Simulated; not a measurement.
# AlGeH₂ (doublet): PBE, r2SCAN, PBE0, B3LYP, wB97M-V, B2PLYP, PBE-QIDH over vertical spin and charge gaps, cc-pVDZ

Aim: run AlGeH₂ (doublet) with these functionals over vertical spin and charge gaps, and hold them against the top wave-function level at the same points.

Method: cc-pVDZ, all electrons in the functionals, frozen cores in the correlation of double hybrids and RPA; program: unnamed code, Gaussian basis.

To be run: PBE, r2SCAN, PBE0, B3LYP, wB97M-V, B2PLYP, PBE-QIDH, at charge 0, doublet; charge 0, quartet; charge 1, singlet; charge 1, triplet (not every functional at every point).

11 further runs of the same task are left out: 9 for a known fault of the program, 2 set aside as unsound or not needed.

**1. What is computed**

The geometry is a PBE0/def2-TZVP stationary point (not a proven minimum). No spin-orbit coupling is included. The filled d shell of Ge may be among the frozen orbitals whatever the setting's name suggests; the logs give the count.

4 atoms, charge 0, spin multiplicity 2.

Atoms are counted from 1 here; the program's logs count them from 0.

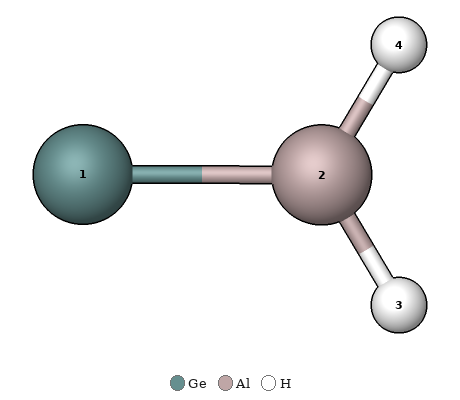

The structure; germanium teal, aluminium light grey, hydrogen white; atoms are numbered from 1 in the order of the file.

No dispersion term is added; wB97M-V holds VV10 nonlocal correlation. B3LYP takes the VWN-RPA correlation.

The geometry shown and the zero of energy belong to the point charge 0, doublet. The yardstick, RCCSDTQ, and other wave-function levels (R restricted, U unrestricted, valence and pair active spaces) come from earlier runs.

**2. PBE, charge 0, doublet**

in.yaml

```yaml
crystal:
  periodic: [false, false, false]
  atoms:
    - {symbol: Ge, position_ang: [0.000000, 0.000000, 0.733436]}
    - {symbol: Al, position_ang: [0.000000, 0.000000, -1.780769]}
    - {symbol: H, position_ang: [0.000000, -1.374627, -2.593847]}
    - {symbol: H, position_ang: [0.000000, 1.374627, -2.593847]}
basis:
  gaussian: {orbitals: cc-pVDZ}
magnetization: {spin_polarized: true, initial_magnetization: 1}
hamiltonian: {xc: {name: PBE}}
output: {orbitals: {seedname: orbitals}}
```

On the command line:

```
$ dft run in.yaml --threads 1 --pin off --events-out ev --progress --plain --max-ram 2816MiB --backend cpu
```

Standard output (excerpt; [...] marks lines left out):

```text
Functional definition: PBE
  name "PBE"
  cite "Perdew, Burke & Ernzerhof, Phys. Rev. Lett. 77, 3865 (1996) doi:10.1103/PhysRevLett.77.3865"
  parent pbe
[...]
595 factors; integrals over basis functions are off by at most 1.0e-3 eV
[...]
mean field -63132.27753189 eV, -2320.0684067024 hartree, gradient 3.6e-6 eV, S^2 0.752256; 17 other end points of the search recorded, 0 dependent functions left out
reference -63132.27756839 eV, -2320.0684080435 hartree; 24, 23 occupied and 31, 32 virtual orbitals, 595 factors
Total energy: -63132.27756839 eV, -2320.0684080435 hartree
```

Wall time 11 s (1 thread of AMD EPYC 7R13, shared host); peak memory 0.35 GiB.

From the report: ⟨S²⟩ of the determinant 0.752 (pure doublet: 0.75).

**3. PBE, charge 0, quartet**

Changes to in.yaml since step 2:

```diff
@@ -9,3 +9,3 @@
   gaussian: {orbitals: cc-pVDZ}
-magnetization: {spin_polarized: true, initial_magnetization: 1}
+magnetization: {spin_polarized: true, initial_magnetization: 3}
 hamiltonian: {xc: {name: PBE}}
```

The command is unchanged.

Standard output (excerpt; [...] marks lines left out):

```text
Functional definition: PBE
  name "PBE"
  cite "Perdew, Burke & Ernzerhof, Phys. Rev. Lett. 77, 3865 (1996) doi:10.1103/PhysRevLett.77.3865"
  parent pbe
[...]
595 factors; integrals over basis functions are off by at most 1.0e-3 eV
[...]
mean field -63131.79947905 eV, -2320.0508385844 hartree, gradient 4.5e-5 eV, S^2 3.751012; 0 other end points of the search recorded, 0 dependent functions left out
reference -63131.79951728 eV, -2320.0508399893 hartree; 25, 22 occupied and 30, 33 virtual orbitals, 595 factors
Total energy: -63131.79951728 eV, -2320.0508399893 hartree
```

Wall time 1.5 s (1 thread of AMD EPYC 7R13, shared host); peak memory 0.35 GiB.

From the report: ⟨S²⟩ of the determinant 3.751 (pure quartet: 3.75).

From charge 0, doublet: +46.1 kJ/mol.

**4. PBE, charge 1, singlet**

Changes to in.yaml since step 3:

```diff
@@ -9,3 +9,4 @@
   gaussian: {orbitals: cc-pVDZ}
-magnetization: {spin_polarized: true, initial_magnetization: 3}
+total_charge: 1
+magnetization: {spin_polarized: true, initial_magnetization: 0}
 hamiltonian: {xc: {name: PBE}}
```

The command is unchanged.

Standard output (excerpt; [...] marks lines left out):

```text
Functional definition: PBE
  name "PBE"
  cite "Perdew, Burke & Ernzerhof, Phys. Rev. Lett. 77, 3865 (1996) doi:10.1103/PhysRevLett.77.3865"
  parent pbe
[...]
595 factors; integrals over basis functions are off by at most 1.0e-3 eV
[...]
mean field -63124.47884333 eV, -2319.7818101840 hartree, gradient 1.8e-5 eV, S^2 0.407561; 15 other end points of the search recorded, 0 dependent functions left out
reference -63124.47888186 eV, -2319.7818115998 hartree; 23, 23 occupied and 32, 32 virtual orbitals, 595 factors
Total energy: -63124.47888186 eV, -2319.7818115998 hartree
```

It took 8.5 s on 1 thread of AMD EPYC 7R13, shared host; peak memory 0.35 GiB.

From the report: ⟨S²⟩ of the determinant 0.408 (pure singlet: 0.00).

From charge 0, doublet: +752.5 kJ/mol.

**5. PBE, charge 1, triplet**

Changes to in.yaml since step 4:

```diff
@@ -10,3 +10,3 @@
 total_charge: 1
-magnetization: {spin_polarized: true, initial_magnetization: 0}
+magnetization: {spin_polarized: true, initial_magnetization: 2}
 hamiltonian: {xc: {name: PBE}}
```

The command is unchanged.

Standard output (excerpt; [...] marks lines left out):

```text
Functional definition: PBE
  name "PBE"
  cite "Perdew, Burke & Ernzerhof, Phys. Rev. Lett. 77, 3865 (1996) doi:10.1103/PhysRevLett.77.3865"
  parent pbe
[...]
595 factors; integrals over basis functions are off by at most 1.0e-3 eV
[...]
mean field -63124.21943320 eV, -2319.7722770376 hartree, gradient 1.6e-5 eV, S^2 2.003204; 10 other end points of the search recorded, 0 dependent functions left out
reference -63124.21947311 eV, -2319.7722785041 hartree; 24, 22 occupied and 31, 33 virtual orbitals, 595 factors
Total energy: -63124.21947311 eV, -2319.7722785041 hartree
```

Run time: 5.5 s. Hardware: 1 thread of AMD EPYC 7R13, shared host; peak memory 0.35 GiB.

From the report: ⟨S²⟩ of the determinant 2.003 (pure triplet: 2.00).

From charge 0, doublet: +777.5 kJ/mol.

**6. r2SCAN, charge 0, doublet**

Changes to in.yaml since step 5:

```diff
@@ -9,5 +9,4 @@
   gaussian: {orbitals: cc-pVDZ}
-total_charge: 1
-magnetization: {spin_polarized: true, initial_magnetization: 2}
-hamiltonian: {xc: {name: PBE}}
-output: {orbitals: {seedname: orbitals}}
+magnetization: {spin_polarized: true, initial_magnetization: 1}
+hamiltonian: {xc: {name: r2SCAN}}
+output: {forces: true}
```

The command is unchanged.

Standard output:

```text
Functional definition: r2SCAN
  name "r2SCAN"
  cite "Furness, Kaplan, Ning, Perdew & Sun, J. Phys. Chem. Lett. 11, 8208 (2020) doi:10.1021/acs.jpclett.0c02405"
  cite "Furness, Kaplan, Ning, Perdew & Sun, J. Phys. Chem. Lett. 11, 9248 (2020) doi:10.1021/acs.jpclett.0c03077"
  parent r2scan
  parameter k0 = 0.174
  parameter k1 = 0.065
  parameter a1 = 4.9479
  exchange = r2scan_x(k0 = k0, k1 = k1, a1 = a1)
  correlation = r2scan_c
595 factors; integrals over basis functions are off by at most 1.0e-3 eV
mean field evaluation 1: about -63142.6890 eV, gradient 8.5e0 eV
mean field evaluation 2: about -63141.3015 eV, gradient 1.3e1 eV
mean field evaluation 4: about -63143.5028 eV, gradient 6.6e-1 eV
mean field evaluation 8: about -63143.5048 eV, gradient 1.4e-2 eV
mean field evaluation 16: about -63143.5194 eV, gradient 3.0e-1 eV
mean field evaluation 32: about -63143.5048 eV, gradient 5.6e-4 eV
mean field evaluation 64: about -63142.7207 eV, gradient 2.6e-2 eV
mean field evaluation 96: about -63142.9727 eV, gradient 1.2e0 eV
mean field evaluation 128: about -63143.1849 eV, gradient 9.0e-1 eV
mean field -63143.52261706 eV, -2320.4816559602 hartree, gradient 1.4e-5 eV, S^2 0.999523; 20 other end points of the search recorded, 0 dependent functions left out
the calculation of the forces begins
reference -63143.52263108 eV, -2320.4816564754 hartree; 24, 23 occupied and 31, 32 virtual orbitals, 595 factors
WARN: the results are in doubt because the forces break the atoms' symmetry
Total energy: -63143.52263108 eV, -2320.4816564754 hartree
Atom 0 at     0.000000     0.000000     0.733436 Å, force     0.000000     0.000515    -0.060631 eV/Å
Atom 1 at     0.000000     0.000000    -1.780769 Å, force    -0.000000    -0.011113     0.124949 eV/Å
Atom 2 at     0.000000    -1.374627    -2.593847 Å, force    -0.000000    -0.077556    -0.029496 eV/Å
Atom 3 at     0.000000     1.374627    -2.593847 Å, force     0.000000     0.088153    -0.034822 eV/Å
Dipole moment:     0.000000     0.005213     0.089577 e Å
In doubt: the forces break the atoms' symmetry
```

It took 30 s on 1 thread of AMD EPYC 7R13, shared host; peak memory 0.35 GiB.

From the report: ⟨S²⟩ of the determinant 1.000 (pure doublet: 0.75). The program marks this result as in doubt; its last lines say why.

**7. r2SCAN, charge 0, quartet**

Changes to in.yaml since step 6:

```diff
@@ -9,3 +9,3 @@
   gaussian: {orbitals: cc-pVDZ}
-magnetization: {spin_polarized: true, initial_magnetization: 1}
+magnetization: {spin_polarized: true, initial_magnetization: 3}
 hamiltonian: {xc: {name: r2SCAN}}
```

Same command.

Standard output:

```text
Functional definition: r2SCAN
  name "r2SCAN"
  cite "Furness, Kaplan, Ning, Perdew & Sun, J. Phys. Chem. Lett. 11, 8208 (2020) doi:10.1021/acs.jpclett.0c02405"
  cite "Furness, Kaplan, Ning, Perdew & Sun, J. Phys. Chem. Lett. 11, 9248 (2020) doi:10.1021/acs.jpclett.0c03077"
  parent r2scan
  parameter k0 = 0.174
  parameter k1 = 0.065
  parameter a1 = 4.9479
  exchange = r2scan_x(k0 = k0, k1 = k1, a1 = a1)
  correlation = r2scan_c
595 factors; integrals over basis functions are off by at most 1.0e-3 eV
mean field evaluation 1: about -63142.6492 eV, gradient 7.3e0 eV
mean field evaluation 2: about -63142.8374 eV, gradient 5.1e0 eV
mean field evaluation 4: about -63143.1773 eV, gradient 4.5e-1 eV
mean field evaluation 8: about -63143.1792 eV, gradient 1.3e-2 eV
mean field evaluation 16: about -63143.1792 eV, gradient 2.1e-5 eV
mean field -63143.17916858 eV, -2320.4690344614 hartree, gradient 2.1e-5 eV, S^2 3.752600; 0 other end points of the search recorded, 0 dependent functions left out
the calculation of the forces begins
reference -63143.17918278 eV, -2320.4690349830 hartree; 25, 22 occupied and 30, 33 virtual orbitals, 595 factors
Total energy: -63143.17918278 eV, -2320.4690349830 hartree
Atom 0 at     0.000000     0.000000     0.733436 Å, force    -0.000000     0.000000    -0.341707 eV/Å
Atom 1 at     0.000000     0.000000    -1.780769 Å, force    -0.000000    -0.000000    -0.070942 eV/Å
Atom 2 at     0.000000    -1.374627    -2.593847 Å, force     0.000000    -0.063146     0.206324 eV/Å
Atom 3 at     0.000000     1.374627    -2.593847 Å, force     0.000000     0.063146     0.206324 eV/Å
Dipole moment:     0.000000    -0.000000    -0.032239 e Å
```

It took 3.5 s on 1 thread of AMD EPYC 7R13, shared host; peak memory 0.35 GiB.

From the report: ⟨S²⟩ of the determinant 3.753 (pure quartet: 3.75).

From charge 0, doublet: +33.1 kJ/mol.

**8. r2SCAN, charge 1, singlet**

Changes to in.yaml since step 7:

```diff
@@ -9,3 +9,4 @@
   gaussian: {orbitals: cc-pVDZ}
-magnetization: {spin_polarized: true, initial_magnetization: 3}
+total_charge: 1
+magnetization: {spin_polarized: true, initial_magnetization: 0}
 hamiltonian: {xc: {name: r2SCAN}}
```

The command is unchanged.

Standard output:

```text
Functional definition: r2SCAN
  name "r2SCAN"
  cite "Furness, Kaplan, Ning, Perdew & Sun, J. Phys. Chem. Lett. 11, 8208 (2020) doi:10.1021/acs.jpclett.0c02405"
  cite "Furness, Kaplan, Ning, Perdew & Sun, J. Phys. Chem. Lett. 11, 9248 (2020) doi:10.1021/acs.jpclett.0c03077"
  parent r2scan
  parameter k0 = 0.174
  parameter k1 = 0.065
  parameter a1 = 4.9479
  exchange = r2scan_x(k0 = k0, k1 = k1, a1 = a1)
  correlation = r2scan_c
595 factors; integrals over basis functions are off by at most 1.0e-3 eV
mean field evaluation 1: about -63133.9975 eV, gradient 1.1e1 eV
mean field evaluation 2: about -63080.8775 eV, gradient 5.9e1 eV
mean field evaluation 4: about -63135.4256 eV, gradient 1.1e0 eV
mean field evaluation 8: about -63135.4348 eV, gradient 2.0e-2 eV
mean field evaluation 16: about -63135.5007 eV, gradient 4.5e-1 eV
mean field evaluation 32: about -63135.4779 eV, gradient 1.0e-1 eV
mean field evaluation 64: about -63132.7093 eV, gradient 5.0e-4 eV
mean field evaluation 96: about -63133.2611 eV, gradient 1.9e0 eV
mean field evaluation 128: about -63135.6010 eV, gradient 2.0e-5 eV
mean field -63135.60096267 eV, -2320.1905405306 hartree, gradient 2.0e-5 eV, S^2 0.627632; 17 other end points of the search recorded, 0 dependent functions left out
the calculation of the forces begins
reference -63135.60097724 eV, -2320.1905410661 hartree; 23, 23 occupied and 32, 32 virtual orbitals, 595 factors
Total energy: -63135.60097724 eV, -2320.1905410661 hartree
Atom 0 at     0.000000     0.000000     0.733436 Å, force     0.000000    -0.000000     0.849714 eV/Å
Atom 1 at     0.000000     0.000000    -1.780769 Å, force    -0.000001     0.000000    -1.668254 eV/Å
Atom 2 at     0.000000    -1.374627    -2.593847 Å, force     0.000000    -0.090808     0.409270 eV/Å
Atom 3 at     0.000000     1.374627    -2.593847 Å, force     0.000000     0.090808     0.409270 eV/Å
Dipole moment:    -0.000000    -0.000000    -0.032709 e Å
```

It took 22 s on 1 thread of AMD EPYC 7R13, shared host; peak memory 0.35 GiB.

From the report: ⟨S²⟩ of the determinant 0.628 (pure singlet: 0.00). The determinant is far from a pure spin state, so its energy mixes those of several spin states (harmless only where they are near-degenerate, as at dissociation).

From charge 0, doublet: +764.3 kJ/mol.

**9. r2SCAN, charge 1, triplet**

Changes to in.yaml since step 8:

```diff
@@ -10,4 +10,3 @@
 total_charge: 1
-magnetization: {spin_polarized: true, initial_magnetization: 0}
+magnetization: {spin_polarized: true, initial_magnetization: 2}
 hamiltonian: {xc: {name: r2SCAN}}
-output: {forces: true}
```

Same command.

Standard output (excerpt; [...] marks lines left out):

```text
Functional definition: r2SCAN
  name "r2SCAN"
  cite "Furness, Kaplan, Ning, Perdew & Sun, J. Phys. Chem. Lett. 11, 8208 (2020) doi:10.1021/acs.jpclett.0c02405"
  cite "Furness, Kaplan, Ning, Perdew & Sun, J. Phys. Chem. Lett. 11, 9248 (2020) doi:10.1021/acs.jpclett.0c03077"
  parent r2scan
[...]
595 factors; integrals over basis functions are off by at most 1.0e-3 eV
[...]
mean field -63135.38678285 eV, -2320.1826695677 hartree, gradient 6.1e-6 eV, S^2 2.005735; 4 other end points of the search recorded, 0 dependent functions left out
reference -63135.38679757 eV, -2320.1826701085 hartree; 24, 22 occupied and 31, 33 virtual orbitals, 595 factors
Total energy: -63135.38679757 eV, -2320.1826701085 hartree
```

Run time: 7 s. Hardware: 1 thread of AMD EPYC 7R13, shared host; peak memory 0.35 GiB.

From the report: ⟨S²⟩ of the determinant 2.006 (pure triplet: 2.00).

From charge 0, doublet: +785.0 kJ/mol.

**10. PBE0, charge 0, doublet**

Changes to in.yaml since step 9:

```diff
@@ -9,4 +9,4 @@
   gaussian: {orbitals: cc-pVDZ}
-total_charge: 1
-magnetization: {spin_polarized: true, initial_magnetization: 2}
-hamiltonian: {xc: {name: r2SCAN}}
+magnetization: {spin_polarized: true, initial_magnetization: 1}
+hamiltonian: {xc: {name: PBE0}}
+output: {forces: true, orbitals: {seedname: orbitals}}
```

Launched as before.

Standard output:

```text
Functional definition: PBE0
  name "PBE0"
  cite "Adamo & Barone, J. Chem. Phys. 110, 6158 (1999) doi:10.1063/1.478522"
  cite "Perdew, Burke & Ernzerhof, Phys. Rev. Lett. 77, 3865 (1996) doi:10.1103/PhysRevLett.77.3865"
  parent pbe
  parameter a = 0.25
  parameter kappa = 0.804
  parameter beta = 0.06672455060314922
  exchange = (1 - a)*pbe_x(kappa = kappa, mu = beta*pi^2/3) + a*exact_x
  correlation = pbe_c(beta = beta)
595 factors; integrals over basis functions are off by at most 1.0e-3 eV
mean field evaluation 1: about -63133.7021 eV, gradient 7.7e0 eV
mean field evaluation 2: about -63133.9100 eV, gradient 6.4e0 eV
mean field evaluation 4: about -63134.4112 eV, gradient 2.5e-1 eV
mean field evaluation 8: about -63134.4309 eV, gradient 2.8e-2 eV
mean field evaluation 16: about -63134.4309 eV, gradient 6.4e-5 eV
mean field evaluation 32: about -63134.1919 eV, gradient 2.0e0 eV
mean field -63134.43093216 eV, -2320.1475427027 hartree, gradient 3.8e-6 eV, S^2 0.752831; 3 other end points of the search recorded, 0 dependent functions left out
the calculation of the forces begins
reference -63134.43095980 eV, -2320.1475437182 hartree; 24, 23 occupied and 31, 32 virtual orbitals, 595 factors
Total energy: -63134.43095980 eV, -2320.1475437182 hartree
Atom 0 at     0.000000     0.000000     0.733436 Å, force    -0.000000    -0.000000     0.051656 eV/Å
Atom 1 at     0.000000     0.000000    -1.780769 Å, force     0.000000    -0.000000     0.085577 eV/Å
Atom 2 at     0.000000    -1.374627    -2.593847 Å, force    -0.000000    -0.105531    -0.068616 eV/Å
Atom 3 at     0.000000     1.374627    -2.593847 Å, force    -0.000000     0.105531    -0.068616 eV/Å
Dipole moment:     0.000000    -0.000000     0.121605 e Å
```

Run time: 3.6 s. Hardware: 1 thread of AMD EPYC 7R13, shared host; peak memory 0.35 GiB.

From the report: ⟨S²⟩ of the determinant 0.753 (pure doublet: 0.75).

**11. PBE0, charge 0, quartet**

Changes to in.yaml since step 10:

```diff
@@ -9,3 +9,3 @@
   gaussian: {orbitals: cc-pVDZ}
-magnetization: {spin_polarized: true, initial_magnetization: 1}
+magnetization: {spin_polarized: true, initial_magnetization: 3}
 hamiltonian: {xc: {name: PBE0}}
```

The command is unchanged.

Standard output:

```text
Functional definition: PBE0
  name "PBE0"
  cite "Adamo & Barone, J. Chem. Phys. 110, 6158 (1999) doi:10.1063/1.478522"
  cite "Perdew, Burke & Ernzerhof, Phys. Rev. Lett. 77, 3865 (1996) doi:10.1103/PhysRevLett.77.3865"
  parent pbe
  parameter a = 0.25
  parameter kappa = 0.804
  parameter beta = 0.06672455060314922
  exchange = (1 - a)*pbe_x(kappa = kappa, mu = beta*pi^2/3) + a*exact_x
  correlation = pbe_c(beta = beta)
595 factors; integrals over basis functions are off by at most 1.0e-3 eV
mean field evaluation 1: about -63133.5752 eV, gradient 6.1e0 eV
mean field evaluation 2: about -63133.8272 eV, gradient 3.3e0 eV
mean field evaluation 4: about -63133.9637 eV, gradient 2.5e-1 eV
mean field evaluation 8: about -63133.9892 eV, gradient 3.0e-2 eV
mean field evaluation 16: about -63133.9893 eV, gradient 4.1e-5 eV
mean field -63133.98926711 eV, -2320.1313118112 hartree, gradient 4.1e-5 eV, S^2 3.751563; 0 other end points of the search recorded, 0 dependent functions left out
the calculation of the forces begins
reference -63133.98929616 eV, -2320.1313128791 hartree; 25, 22 occupied and 30, 33 virtual orbitals, 595 factors
Total energy: -63133.98929616 eV, -2320.1313128791 hartree
Atom 0 at     0.000000     0.000000     0.733436 Å, force     0.000000     0.000000    -0.311646 eV/Å
Atom 1 at     0.000000     0.000000    -1.780769 Å, force    -0.000000    -0.000000    -0.095000 eV/Å
Atom 2 at     0.000000    -1.374627    -2.593847 Å, force     0.000000    -0.086774     0.203323 eV/Å
Atom 3 at     0.000000     1.374627    -2.593847 Å, force     0.000000     0.086774     0.203323 eV/Å
Dipole moment:     0.000000    -0.000000    -0.044363 e Å
```

Run time: 2.3 s. Hardware: 1 thread of AMD EPYC 7R13, shared host; peak memory 0.35 GiB.

From the report: ⟨S²⟩ of the determinant 3.752 (pure quartet: 3.75).

From charge 0, doublet: +42.6 kJ/mol.

**12. PBE0, charge 1, singlet**

Changes to in.yaml since step 11:

```diff
@@ -9,3 +9,4 @@
   gaussian: {orbitals: cc-pVDZ}
-magnetization: {spin_polarized: true, initial_magnetization: 3}
+total_charge: 1
+magnetization: {spin_polarized: true, initial_magnetization: 0}
 hamiltonian: {xc: {name: PBE0}}
```

Same command.

Standard output:

```text
Functional definition: PBE0
  name "PBE0"
  cite "Adamo & Barone, J. Chem. Phys. 110, 6158 (1999) doi:10.1063/1.478522"
  cite "Perdew, Burke & Ernzerhof, Phys. Rev. Lett. 77, 3865 (1996) doi:10.1103/PhysRevLett.77.3865"
  parent pbe
  parameter a = 0.25
  parameter kappa = 0.804
  parameter beta = 0.06672455060314922
  exchange = (1 - a)*pbe_x(kappa = kappa, mu = beta*pi^2/3) + a*exact_x
  correlation = pbe_c(beta = beta)
595 factors; integrals over basis functions are off by at most 1.0e-3 eV
mean field evaluation 1: about -63125.1497 eV, gradient 1.0e1 eV
mean field evaluation 2: about -63121.7773 eV, gradient 1.9e1 eV
mean field evaluation 4: about -63126.4890 eV, gradient 4.4e-1 eV
mean field evaluation 8: about -63126.5088 eV, gradient 1.4e-2 eV
mean field evaluation 16: about -63126.5088 eV, gradient 7.5e-6 eV
mean field evaluation 32: about -63126.5124 eV, gradient 1.3e-2 eV
mean field evaluation 64: about -63126.5308 eV, gradient 2.7e-1 eV
mean field -63126.56897444 eV, -2319.8586210854 hartree, gradient 9.2e-6 eV, S^2 0.439857; 9 other end points of the search recorded, 0 dependent functions left out
the calculation of the forces begins
reference -63126.56900335 eV, -2319.8586221476 hartree; 23, 23 occupied and 32, 32 virtual orbitals, 595 factors
Total energy: -63126.56900335 eV, -2319.8586221476 hartree
Atom 0 at     0.000000     0.000000     0.733436 Å, force    -0.000000    -0.000000     1.023011 eV/Å
Atom 1 at     0.000000     0.000000    -1.780769 Å, force     0.000000     0.000000    -1.810541 eV/Å
Atom 2 at     0.000000    -1.374627    -2.593847 Å, force    -0.000000    -0.096637     0.393765 eV/Å
Atom 3 at     0.000000     1.374627    -2.593847 Å, force    -0.000000     0.096637     0.393765 eV/Å
Dipole moment:     0.000000    -0.000000     0.035877 e Å
```

Wall time 8 s (1 thread of AMD EPYC 7R13, shared host); peak memory 0.35 GiB.

From the report: ⟨S²⟩ of the determinant 0.440 (pure singlet: 0.00).

From charge 0, doublet: +758.6 kJ/mol.

[end of part 1 of 3]
